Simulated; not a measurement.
# The band structure of CaF₂

Fluorite (CaF₂) (space group Fm3̄m, No. 225), a = 5.462 Å. The bands below were calculated with the PBE functional (a plane-wave cutoff of 420 eV and 8 × 8 × 8 k-points). Dots are the computed points. Zero is the top of the valence band.

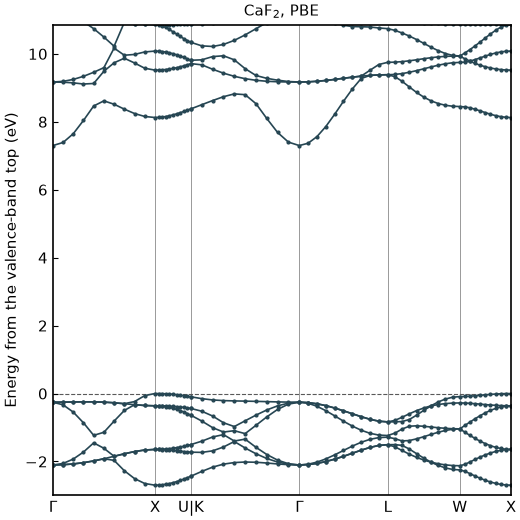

On the lines shown, the highest filled state is at X, the lowest empty one at Γ. The gap between them is 7.30 eV and indirect; the smallest vertical gap is 7.56 eV, at Γ. The top valence bands (6 of them) reach down to −2.7 eV. PBE as a rule gives too small a gap, so the measured one is probably larger.

Run time: 3.6 s on 1 × NVIDIA H100 80GB HBM3 (shared by up to 6 runs) with 3 threads of AMD EPYC 7R13 (Zen 3), shared host (SCF and bands, PBE, CaF2, 3 atoms, k-mesh 8×8×8, cutoff 420 eV).
